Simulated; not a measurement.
# Charge state +3 of V_N-Cd_Al in AlN (P6_3mc)

Wanted: the geometry of V_N-Cd_Al at charge +3 in AlN (P6_3mc), and the states that it brings. We take a cell of 72 host atoms with 1 site emptied and Cd put on another atom's site.

Main program and level: unnamed code; plane-wave PAW DFT, r2SCAN; relaxation and single points of a defect supercell at fixed charge in a uniform background.

## 1. The starting structure

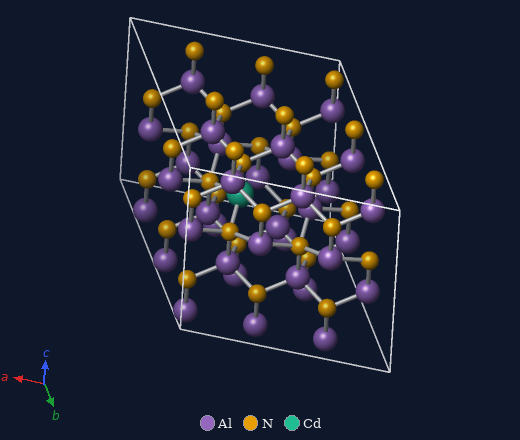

The cell as given, from a free direction (aluminium purple, nitrogen orange, cadmium teal).

The cell holds 71 atoms: 35 Al, 35 N and 1 Cd. Its edges and angles: a = 9.320 Å, b = 9.320 Å, c = 9.956 Å, α = 90.0°, β = 90.0°, γ = 120.0°. It derives from AlN (space group P6_3mc). Nearest the centre at fractional (0.667, 0.500, 0.470): Cd57 at 0.94 Å, Al33 at 2.37 Å, N63 at 2.37 Å, Al26 at 2.39 Å, N66 at 2.39 Å, N58 at 2.39 Å, Al34 at 2.39 Å, N59 at 2.92 Å. The cell carries charge +3.

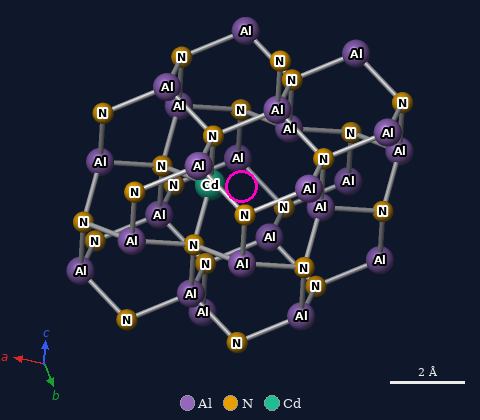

The atoms within 5 Å of the centre. A ring marks the centre wherever it is empty.

As a file:

```xyz
71
Lattice="9.3196 0.0000 0.0000 -4.6598 8.0710 0.0000 0.0000 0.0000 9.9565" Properties=species:S:1:pos:R:3 pbc="T T T"
Al    1.5533    0.8968    2.4852
Al    0.0000    1.7936    4.9743
N     1.5533    0.8968    4.3848
N     0.0000    1.7936    1.8957
Al    1.5533    0.8968    7.4634
Al    0.0000    1.7936    9.9525
N     1.5533    0.8968    9.3631
N     0.0000    1.7936    6.8739
Al    0.0000    3.5871    2.4852
Al   -1.5533    4.4839    4.9743
N     0.0000    3.5871    4.3848
N    -1.5533    4.4839    1.8957
Al    0.0000    3.5871    7.4634
Al   -1.5533    4.4839    9.9525
N     0.0000    3.5871    9.3631
N    -1.5533    4.4839    6.8739
Al   -1.5533    6.2774    2.4852
Al   -3.1065    7.1742    4.9743
N    -1.5533    6.2774    4.3848
N    -3.1065    7.1742    1.8957
Al   -1.5533    6.2774    7.4634
Al   -3.1065    7.1742    9.9525
N    -1.5533    6.2774    9.3631
N    -3.1065    7.1742    6.8739
Al    4.6598    0.8968    2.4852
Al    3.1065    1.7936    4.9743
N     4.6598    0.8968    4.3848
N     3.1065    1.7936    1.8957
Al    4.6598    0.8968    7.4634
Al    3.1065    1.7936    9.9525
N     4.6598    0.8968    9.3631
N     3.1065    1.7936    6.8739
Al    3.1065    3.5871    2.4852
Al    1.5533    4.4839    4.9743
N     1.5533    4.4839    1.8957
Al    3.1065    3.5871    7.4634
Al    1.5533    4.4839    9.9525
N     3.1065    3.5871    9.3631
N     1.5533    4.4839    6.8739
Al    1.5533    6.2774    2.4852
Al    0.0000    7.1742    4.9743
N     1.5533    6.2774    4.3848
N     0.0000    7.1742    1.8957
Al    1.5533    6.2774    7.4634
Al    0.0000    7.1742    9.9525
N     1.5533    6.2774    9.3631
N     0.0000    7.1742    6.8739
Al    7.7663    0.8968    2.4852
Al    6.2130    1.7936    4.9743
N     7.7663    0.8968    4.3848
N     6.2130    1.7936    1.8957
Al    7.7663    0.8968    7.4634
Al    6.2130    1.7936    9.9525
N     7.7663    0.8968    9.3631
N     6.2130    1.7936    6.8739
Al    6.2130    3.5871    2.4852
Cd    4.6598    4.4839    4.9743
N     6.2130    3.5871    4.3848
N     4.6598    4.4839    1.8957
Al    6.2130    3.5871    7.4634
Al    4.6598    4.4839    9.9525
N     6.2130    3.5871    9.3631
N     4.6598    4.4839    6.8739
Al    4.6598    6.2774    2.4852
Al    3.1065    7.1742    4.9743
N     4.6598    6.2774    4.3848
N     3.1065    7.1742    1.8957
Al    4.6598    6.2774    7.4634
Al    3.1065    7.1742    9.9525
N     4.6598    6.2774    9.3631
N     3.1065    7.1742    6.8739
```

Screening for the image-charge correction: ε∞ = (4.49, 4.49, 4.72), ε0 = (8.15, 8.15, 9.65), computed on the host (DFPT, PBEsol, on the r2SCAN cell), and a cell off the functional's own equilibrium shifts the ionic part.

The cell's shortest repeat is 9.3 Å.

Spin is on, and the cell's moment is fixed at 1 μB.

## 2. Relaxation, r2SCAN

Random displacements of about 0.05 Å break the site symmetry at the start, so that the relaxation can reach a distorted minimum if there is one. Forces are taken at one point at (¼, ¼, ¼). The cell holds 3 electrons fewer than the neutral one, with a uniform background that keeps it neutral on the whole. The electron count is odd, so at least one spin is unpaired; this run locks the moment at 1 μB.

The input, qp3_M1.relax/input.yaml:

```yaml
crystal:
  lattice:
    - [3.10652185, 3.0e-08, 0.0]
    - [-1.55326095, 2.69032682, 0.0]
    - [0.0, 0.0, 4.97823886]
  atoms:
    - { symbol: Al, position: [0.66666667, 0.33333333, 0.49920333] }
    - { symbol: Al, position: [0.33333333, 0.66666667, 0.99920333] }
    - { symbol: "N", position: [0.66666667, 0.33333333, 0.88079667] }
    - { symbol: "N", position: [0.33333333, 0.66666667, 0.38079667] }
  supercell: [3, 3, 2]
  defects: [{ vacancy: 34 }, { substitution: { at: 57, symbol: Cd } }]
total_charge: 3
basis:
  ecutwfc: 500
  xc_grid: 2
hamiltonian:
  xc: r2scan
  pseudopotentials: { kind: paw, paw: { folder: soft_1 } }
kpoints:
  mp_grid: { grid: [1, 1, 1], shift: [0.25, 0.25, 0.25] }
magnetization:
  spin_polarized: true
  initial_magnetization: 1
  spin_locking: { lock_magnetization: hard }
scf:
  occupations: { method: fixed }
  max_iter: 80
output:
  forces: true
  charged_corrections:
    epsilon: [4.49, 4.49, 4.72]
    static_epsilon: [8.15, 8.15, 9.65]
    defect_position: [0.666667, 0.5, 0.47]
relax:
  f_tol: 0.02
  max_steps: 80
  random_displacement: { amplitude: 0.05, seed: 4002 }
checkpoint:
  write: "../qp3_M1.relax.run"
  compress: false
  write_wavefunctions: true
  write_every: 100000
```

Launch:

```
dft run input.yaml --threads 8 --pin off --max-ram 15073MiB --backend cpu --events-out ev --progress --plain --runs-dir out
```

Numbers of over 12 decimals in the logs are rounded to 6 here.

The program printed:

```text
[... repeated set-up lines and file paths are left out, and long positions are rounded to six places ...]
Warning: This run holds its total moment fixed (magnetization.spin_locking.lock_magnetization: hard) and mixes its density by anderson or broyden (scf.mixing.algorithm, typed or taken by auto). [...]
Engine: dft, aarch64-unknown-linux-gnu
Pseudopotentials: kind: paw
Pseudopotential: Al, paw, valence charge 3, recommended cutoff 500 eV (meta_gga), soft_1/Al.paw
Pseudopotential: N, paw, valence charge 5, recommended cutoff 500 eV (meta_gga), soft_1/N.paw
Pseudopotential: Cd, paw, valence charge 20, recommended cutoff 500 eV (meta_gga), soft_1/Cd.paw
Functional definition: r2SCAN
  parameter k0 = 0.174
  parameter k1 = 0.065
  parameter a1 = 4.9479
  exchange = r2scan_x(k0 = k0, k1 = k1, a1 = a1)
  correlation = r2scan_c
Crystal: 71 atoms, lattice volume = 748.907 Å³
Basis set: ecut = 500 eV, 18913 PW (Γ), exchange–correlation on 144×144×150 points (8 copies of the dense FFT grid, shifted against one another)
Bands: 220, of which v1, the nominal top of the filled ones, is band 149 counted from 1 (148 counted from 0)
Symmetry: 1 space group operations
k-points: 1
Non-local potential: Al, projectors of the file, l = 0: 2, l = 1: 2, l = 2: 1
Non-local potential: N, projectors of the file, l = 0: 2, l = 1: 2, l = 2: 1
Non-local potential: Cd, projectors of the file, l = 0: 3, l = 1: 2, l = 2: 2, l = 3: 1
PAW form: soft (Blöchl's): semilocal exchange-correlation on the pseudo side does not see the compensation charge
PAW frozen core: Al, regenerated for the run's functional (the file was generated under x = pbe(κ = 0.804, μ = 0.219515), c = pbe(β = 0.066725))
PAW frozen core: N, regenerated for the run's functional (the file was generated under x = pbe(κ = 0.804, μ = 0.219515), c = pbe(β = 0.066725))
PAW frozen core: Cd, regenerated for the run's functional (the file was generated under x = pbe(κ = 0.804, μ = 0.219515), c = pbe(β = 0.066725))
PAW one-centre angular grid: Al, 302 points (default); XC on 160 Gauss nodes
PAW one-centre angular grid: N, 302 points (default); XC on 160 Gauss nodes
PAW one-centre angular grid: Cd, 590 points (default); XC on 160 Gauss nodes
Initial density: superposition of atomic densities (chi_scale 0.1, normalization cell, long waves kept (reshape's long-wave potential 0.60 eV rms))
Starting moments: Σ|m| = 1 μB on 71 of 71 sites
Initial wavefunctions: pseudopotential atomic-orbital guess
Functional: x = r2scan, c = r2scan; τ floored in thin density (d = 2e-4 eV/Å³)
SCF iter   1: F=—  HF=-40826.956892 eV  |F-HF|=—  |Δ(HF+E_count)|=         —  Δρ=7.25e-2 (↑7.25e-2 ↓7.16e-2)  dr2=2.00e2  dr2_τ=4.89e0  dr2_m=7.60e-2  M=1.000 μB ∫|m|=1.007 μB  β_m=1.20  ethr=3.10e-3  ⟨swp⟩=5.0  Hψ=1414  notcnv=0  defer=134
preconditioner: auto → Resta (q_TF=auto, 2.339 Å⁻¹)  ε∞=3.3  [insulator: Δε(μ)=0.051 eV  Ē_g=15.258 eV  n_scr=162 (ndim 8)  ℏωp=23.1 eV  f_vac=0.000  ε∞_Penn≈3.3]
spin=Collinear: Resta preconditioning applied to the charge; magnetization (m = ρ↑ − ρ↓) channel mixes plain (no charge-response kernel on spin).
SCF iter   2: F=—  HF=-40785.194632 eV  |F-HF|=—  |Δ(HF+E_count)|=    4.18e1  Δρ=3.63e-2 (↑3.63e-2 ↓3.60e-2)  dr2=5.33e1  dr2_τ=4.48e-1  dr2_m=4.74e-3  M=1.000 μB ∫|m|=1.156 μB  β_m=1.20  ethr=3.10e-3  ⟨swp⟩=3.0  Hψ=768  notcnv=0  defer=137  κ⁻¹=1.0e0(r=1)
SCF iter   3: F=—  HF=-40779.148236 eV  |F-HF|=—  |Δ(HF+E_count)|=    6.05e0  Δρ=2.15e-2 (↑1.93e-2 ↓2.15e-2)  dr2=1.11e1  dr2_τ=1.09e-1  dr2_m=1.22e-1  M=1.000 μB ∫|m|=1.326 μB  β_m=1.20  ethr=3.10e-3  ⟨swp⟩=3.5  Hψ=619  notcnv=0  defer=139  κ⁻¹=1.1e-1(r=2)
SCF iter   4: F=—  HF=-40779.135360 eV  |F-HF|=—  |Δ(HF+E_count)|=   1.29e-2  Δρ=1.48e-2 (↑1.46e-2 ↓1.48e-2)  dr2=4.43e0  dr2_τ=5.91e-2  dr2_m=2.99e-2  M=1.000 μB ∫|m|=1.216 μB  β_m=1.20  ethr=3.10e-3  ⟨swp⟩=2.0  Hψ=460  notcnv=0  defer=139  κ⁻¹=2.8e-2(r=3)
SCF iter   5: F=—  HF=-40779.521704 eV  |F-HF|=—  |Δ(HF+E_count)|=   3.86e-1  Δρ=9.05e-3 (↑9.05e-3 ↓9.02e-3)  dr2=1.37e0  dr2_τ=2.18e-2  dr2_m=9.81e-3  M=1.000 μB ∫|m|=1.354 μB  β_m=1.20  ethr=1.49e-3  ⟨swp⟩=2.5  Hψ=522  notcnv=0  defer=137  κ⁻¹=1.5e-2(r=4)
SCF iter   6: F=—  HF=-40779.648502 eV  |F-HF|=—  |Δ(HF+E_count)|=   1.27e-1  Δρ=4.82e-3 (↑4.82e-3 ↓4.64e-3)  dr2=3.97e-1  dr2_τ=6.23e-3  dr2_m=4.47e-3  M=1.000 μB ∫|m|=1.604 μB  β_m=1.20  ethr=4.60e-4  ⟨swp⟩=3.0  Hψ=596  notcnv=0  defer=139  κ⁻¹=2.9e-3(r=5)
SCF iter   7: F=—  HF=-40779.692397 eV  |F-HF|=—  |Δ(HF+E_count)|=   4.39e-2  Δρ=1.69e-3 (↑1.62e-3 ↓1.69e-3)  dr2=5.59e-2  dr2_τ=1.47e-3  dr2_m=2.14e-3  M=1.000 μB ∫|m|=1.800 μB  β_m=1.20  ethr=1.34e-4  ⟨swp⟩=2.0  Hψ=414  notcnv=0  defer=139  κ⁻¹=1.0e-3(r=6)
SCF iter   8: F=—  HF=-40779.709812 eV  |F-HF|=—  |Δ(HF+E_count)|=   1.74e-2  Δρ=9.33e-4 (↑9.33e-4 ↓7.49e-4)  dr2=1.03e-2  dr2_τ=2.56e-4  dr2_m=1.90e-3  M=1.000 μB ∫|m|=1.991 μB  β_m=1.20  ethr=1.88e-5  ⟨swp⟩=2.5  Hψ=598  notcnv=0  defer=139  κ⁻¹=5.7e-5(r=7)
SCF iter   9: F=—  HF=-40779.717268 eV  |F-HF|=—  |Δ(HF+E_count)|=   7.46e-3  Δρ=7.43e-4 (↑7.43e-4 ↓5.90e-4)  dr2=6.29e-3  dr2_τ=1.55e-4  dr2_m=1.43e-3  M=1.000 μB ∫|m|=2.155 μB  β_m=1.20  ethr=3.45e-6  ⟨swp⟩=2.5  Hψ=600  notcnv=0  defer=139  κ⁻¹=1.2e-5(r=8)
SCF iter  10: F=—  HF=-40779.723064 eV  |F-HF|=—  |Δ(HF+E_count)|=   5.80e-3  Δρ=4.73e-4 (↑4.36e-4 ↓4.73e-4)  dr2=3.52e-3  dr2_τ=5.19e-5  dr2_m=4.97e-4  M=1.000 μB ∫|m|=2.276 μB  β_m=1.20  ethr=2.12e-6  ⟨swp⟩=2.5  Hψ=736  notcnv=0  defer=139  κ⁻¹=8.9e-6(r=8)
SCF iter  11: F=—  HF=-40779.728900 eV  |F-HF|=—  |Δ(HF+E_count)|=   5.84e-3  Δρ=2.85e-4 (↑2.39e-4 ↓2.85e-4)  dr2=1.15e-3  dr2_τ=1.27e-5  dr2_m=9.05e-5  M=1.000 μB ∫|m|=2.322 μB  β_m=1.20  ethr=1.18e-6  ⟨swp⟩=2.0  Hψ=601  notcnv=0  defer=139  κ⁻¹=2.0e-5(r=8)
SCF iter  12: F=—  HF=-40779.731982 eV  |F-HF|=—  |Δ(HF+E_count)|=   3.08e-3  Δρ=1.68e-4 (↑1.50e-4 ↓1.68e-4)  dr2=5.57e-4  dr2_τ=4.96e-6  dr2_m=1.97e-5  M=1.000 μB ∫|m|=2.356 μB  β_m=1.20  ethr=3.86e-7  ⟨swp⟩=2.0  Hψ=681  notcnv=0  defer=139  κ⁻¹=3.9e-5(r=8)
SCF iter  13: F=—  HF=-40779.732907 eV  |F-HF|=—  |Δ(HF+E_count)|=   9.24e-4  Δρ=1.24e-4 (↑1.24e-4 ↓8.51e-5)  dr2=2.05e-4  dr2_τ=3.08e-6  dr2_m=2.34e-5  M=1.000 μB ∫|m|=2.354 μB  β_m=1.20  ethr=1.88e-7  ⟨swp⟩=2.0  Hψ=604  notcnv=0  defer=139  κ⁻¹=1.1e-4(r=8)
SCF iter  14: F=—  HF=-40779.733071 eV  |F-HF|=—  |Δ(HF+E_count)|=   1.64e-4  Δρ=8.49e-5 (↑8.49e-5 ↓5.85e-5)  dr2=9.45e-5  dr2_τ=1.36e-6  dr2_m=1.28e-5  M=1.000 μB ∫|m|=2.372 μB  β_m=1.20  ethr=6.89e-8  ⟨swp⟩=2.0  Hψ=601  notcnv=0  defer=139  κ⁻¹=2.4e-4(r=8)
[...]
SCF iter   3: F=—  HF=-40785.186263 eV  |F-HF|=—  |Δ(HF+E_count)|=   3.00e-5  Δρ=4.58e-5 (↑4.58e-5 ↓4.23e-5)  dr2=4.89e-5  dr2_τ=7.91e-7  dr2_m=1.34e-6  M=1.000 μB ∫|m|=1.202 μB  β_m=1.20  ethr=8.29e-8  ⟨swp⟩=2.0  Hψ=551  notcnv=0  defer=132  κ⁻¹=3.0e-1(r=2)
SCF iter   4: F=—  HF=-40785.185775 eV  |F-HF|=—  |Δ(HF+E_count)|=   4.88e-4  Δρ=2.94e-5 (↑2.65e-5 ↓2.94e-5)  dr2=2.15e-5  dr2_τ=1.51e-7  dr2_m=4.43e-7  M=1.000 μB ∫|m|=1.202 μB  β_m=1.20  ethr=1.65e-8  ⟨swp⟩=2.5  Hψ=588  notcnv=0  defer=132  κ⁻¹=1.8e-2(r=3)
SCF iter   5: F=—  HF=-40785.185774 eV  |F-HF|=—  |Δ(HF+E_count)|=   3.11e-7  Δρ=1.55e-5 (↑1.12e-5 ↓1.55e-5)  dr2=3.89e-6  dr2_τ=7.35e-8  dr2_m=3.73e-7  M=1.000 μB ∫|m|=1.202 μB  β_m=1.20  ethr=7.23e-9  ⟨swp⟩=2.0  Hψ=591  notcnv=0  defer=132  κ⁻¹=3.5e-3(r=4)
SCF iter   6: F=—  HF=-40785.185775 eV  |F-HF|=—  |Δ(HF+E_count)|=   5.46e-7  Δρ=6.35e-6 (↑5.84e-6 ↓6.35e-6)  dr2=8.55e-7  dr2_τ=7.46e-9  dr2_m=2.04e-8  M=1.000 μB ∫|m|=1.202 μB  β_m=1.20  ethr=1.31e-9  ⟨swp⟩=2.0  Hψ=590  notcnv=0  defer=132  κ⁻¹=5.6e-4(r=5)
SCF iter   7: F=—  HF=-40785.185775 eV  |F-HF|=—  |Δ(HF+E_count)|=   1.32e-7  Δρ=2.86e-6 (↑2.64e-6 ↓2.86e-6)  dr2=1.57e-7  dr2_τ=1.65e-9  dr2_m=5.70e-9  M=1.000 μB ∫|m|=1.202 μB  β_m=1.20  ethr=2.88e-10  ⟨swp⟩=2.0  Hψ=584  notcnv=0  defer=132  κ⁻¹=2.1e-4(r=6)
SCF iter   8: F=—  HF=-40785.185775 eV  |F-HF|=—  |Δ(HF+E_count)|=   4.40e-8  Δρ=1.21e-6 (↑1.03e-6 ↓1.21e-6)  dr2=2.62e-8  dr2_τ=3.02e-10  dr2_m=6.95e-10  M=1.000 μB ∫|m|=1.202 μB  β_m=1.20  ethr=3.37e-11  ⟨swp⟩=3.0  Hψ=996  notcnv=0  κ⁻¹=4.8e-5(r=7)
SCF iter   9: F=-40785.185775 eV  HF=-40785.185775 eV  |F-HF|=3.25e-9  |Δ(HF+E_count)|=   9.42e-9  Δρ=5.19e-7 (↑5.19e-7 ↓5.10e-7)  dr2=5.50e-9  dr2_τ=5.30e-11  dr2_m=4.35e-11  M=1.000 μB ∫|m|=1.202 μB  ethr=8.83e-12  ⟨swp⟩=3.0  Hψ=750  notcnv=0
SCF 8 converged in 9 iterations: F = -40785.185775 eV  dr2 = 5.50e-9
relax step   8: F+E_penalty+E_count = -40785.18577520 eV  Δ(F+E_penalty+E_count) = -4.044e-4 eV  max|allowed force component| = 1.011e-2 eV/Å  Δτ_max = 0.0031 Å  (9 SCF iters, accepted)
NSCF: frozen V_eff on 1 k-points
the band table was solved once a step of the walk had ended and its energy, with any forces and stress, was formed, with the checks that follow a solve (2388 applications of the Hamiltonian). They found nothing against the state; [...]
iter 1 solved again at ethr=1.85e-12 eV; its pass at ethr=3.10e-3 eV (dr2=5.49e-9 eV) is discarded
SCF iter   1: F=—  HF=-40785.185775 eV  |F-HF|=—  |Δ(HF+E_count)|=         —  Δρ=5.18e-7 (↑5.18e-7 ↓5.09e-7)  dr2=5.47e-9  dr2_τ=5.29e-11  dr2_m=4.33e-11  M=1.000 μB ∫|m|=1.202 μB  β_m=1.20  ethr=1.85e-12  ⟨swp⟩=3.0  Hψ=1510  notcnv=0
SCF iter   2: F=-40785.185775 eV  HF=-40785.185775 eV  |F-HF|=2.05e-9  |Δ(HF+E_count)|=   1.72e-9  Δρ=3.81e-7 (↑3.77e-7 ↓3.81e-7)  dr2=3.15e-9  dr2_τ=2.54e-11  dr2_m=2.64e-12  M=1.000 μB ∫|m|=1.202 μB  ethr=1.84e-12  ⟨swp⟩=2.0  Hψ=745  notcnv=0
SCF 9 converged in 2 iterations: F = -40785.185775 eV  dr2 = 3.15e-9
NSCF: frozen V_eff on 1 k-points
the band table was solved once a step of the walk had ended and its energy, with any forces and stress, was formed, with the checks that follow a solve (1542 applications of the Hamiltonian). They found nothing against the state; [...]
SCF converged after 2 iterations
Stability not checked: this state was not tested for a lower state beside it, because the mixer in use, unlike msr1, does not test its closes by its own steps (another_mixer; see scf.mixing.algorithm and scf.lower_state_search)
Magnetization: 1.0000 μB (149.0000 up, 148.0000 down)
Absolute magnetization: 1.2076 μB (∫|ρ↑−ρ↓|, with the PAW one-centre terms)
Spin contamination: 0.0086 ħ² per cell (⟨S²⟩ above its minimum at these occupations)
Per-site moments (μB) at R_I (Å): [(-1.4818295218761517e-5, 0.771618), (-3.8077805074595464e-5, 0.773920), (0.00635147, 0.742764), [... 68 left out ...]
Free energy (F): -40785.185775 eV
Harris-Foulkes:  -40785.185775 eV  (|F-HF|=2.05e-9)
Internal energy: -40785.185775 eV  (E = F + TS)
E sigma→0 (E₀):  -40785.185775 eV
Fermi energy:    7.033725 (↑ 6.893293, ↓ 7.033725) eV
--- Per-component energies (eV) ---
  E_band       = -108.960518
  E_kinetic    = 5927.796587
  E_local      = -12114.170368  (includes V_loc(G=0)·N_el)
  E_nonlocal   = 1647.319412
  E_hartree    = 4969.339383
  E_xc         = -3492.473234
  E_vxc        = -4305.597639  (∫ρ·V_xc dr)
  E_paw        = -25293.011013  (= ΣΔE_a)
  E_vpaw       = -1436.221125  (= ΣTr[D̂ρ^β])
  E_aug_tail   = 0.000360  (compensation charges beyond the density's cutoff)
  E_vtau       = 233.233350  (kinetic-family band-sum trace: ∫τ·v_τ [+ j·A + Jᵃ·Aᵃ] dr)
  E_ewald      = -12426.283586
  E_core_change = -3.703316  (= ΣΔE_core)
  E_smearing   = -0.000000  (= −TS)
  E_closure    = -0.000000  (closes the sum)
  E_deformation_potential = 51.899978  (in the stress; not in F)
  Σ components = -40785.185775   (vs F -40785.185775, Δ=0.00e0)
--- Forces (eV/Å), atoms counted from 1 ---
  atom   1  Al     0.00042194     0.00155042    -0.00176787
  atom   2  Al    -0.00315930     0.00034367     0.00021668
  [... 23 atoms left out ...]
  atom  26  Al     0.00459088     0.00120498     0.00176182
  [... 6 atoms left out ...]
  atom  33  Al     0.00106843     0.00327699    -0.00970457
  atom  34  Al     0.00373481     0.00289511     0.00068431
  [... 1 atom left out ...]
  atom  36  Al     0.00655040     0.00433871    -0.00507500
  [... 20 atoms left out ...]
  atom  57  Cd     0.00190852    -0.00786838     0.00367843
  atom  58  N      0.00040076     0.00201656    -0.00605257
  atom  59  N     -0.00123377     0.00163052     0.00423261
  [... 3 atoms left out ...]
  atom  63  N     -0.00840913     0.00031415    -0.00711630
  atom  64  Al    -0.00044244    -0.00169556    -0.00449540
  [... 1 atom left out ...]
  atom  66  N     -0.00329099     0.00727947    -0.00200272
  [... 5 atoms left out ...]
  max |Σ_I F_I| component: 2.93e-2 eV/Å
--- Charged-cell corrections in eV (Makov–Payne, q = +3.000 e, ε = [8.150, 8.150, 9.650]) ---
  F (periodic)     = -40785.185775  (uncorrected; the corrections below are reported, never added to it)
  E_corr1          = +2.364997  (monopole, q²α_M/2ε̄L, of the cell on which ε is isotropic)
  F Makov-Payne    = -40782.820778  (F + E_corr1; no measured alignment; for a localised charge, not one spread in a band: unchecked)
  no potential alignment in this run, which stands beside a crystal: run the host's input off dft write-host-input, and read the two finished runs by dft place-levels (neither reads a slab, a wire or a sheet, whose cell leaves a vacuum)
--- Band table (eV) ---
  k-point 0 ↑: bands = ["-97.0757", "-57.3296", "-57.2049", "-57.1509", [... 212 left out ...] "17.9384", "17.9778", "18.0677", "18.1405"]
  k-point 0 ↓: bands = ["-97.0151", "-57.2961", "-57.1266", "-57.0878", [... 212 left out ...] "17.9507", "17.9910", "18.0851", "18.1656"]
--- Relaxed structure (8 steps of the walk, 8 accepted, 0 SCFs on fresh bases) ---
  F+E_penalty+E_count = -40785.18577520 eV   max|allowed force component| = 1.011e-2 eV/Å
  atoms:
    - { symbol: Al, position: [0.222444, 0.111584, 0.248923] }
    - { symbol: Al, position: [0.110103, 0.221365, 0.500849] }
    [... 23 atoms left out ...]
    - { symbol: Al, position: [0.424042, 0.179164, 0.514681] }
    [... 6 atoms left out ...]
    - { symbol: Al, position: [0.556421, 0.444342, 0.183062] }
    - { symbol: Al, position: [0.424177, 0.577277, 0.514570] }
    [... 1 atom left out ...]
    - { symbol: Al, position: [0.551554, 0.442167, 0.762025] }
    [... 20 atoms left out ...]
    - { symbol: Cd, position: [0.770147, 0.551189, 0.495259] }
    - { symbol: N, position: [0.895790, 0.428601, 0.433475] }
    - { symbol: N, position: [0.782701, 0.557203, 0.190577] }
    [... 3 atoms left out ...]
    - { symbol: N, position: [0.776494, 0.554690, 0.716225] }
    - { symbol: Al, position: [0.890547, 0.782212, 0.244751] }
    [... 1 atom left out ...]
    - { symbol: N, position: [0.895863, 0.800710, 0.433464] }
    [... 5 atoms left out ...]
```

Elapsed: 1.9 min, on 8 threads of Arm Neoverse V2, shared host; peak memory 2.8 GiB; 15 min of CPU time.

[end of part 1 of 2]

[Logs are printed without paths, hosts, clocks, repeated set-up lines and the standing remarks that a program may print on its own settings, such as how far it seeks lower states.]

[Hosts, paths, dates, database ids (printed as entryN), source tags and the programs' standing remarks are cut or masked in the printed files.]

[A defect's name tells the site on which it was built; relaxed atoms can leave that site.]

[For some hosts the program warned that the k-mesh of the response run may be too coarse for force constants and the static dielectric constant; such warnings are not shown here.]
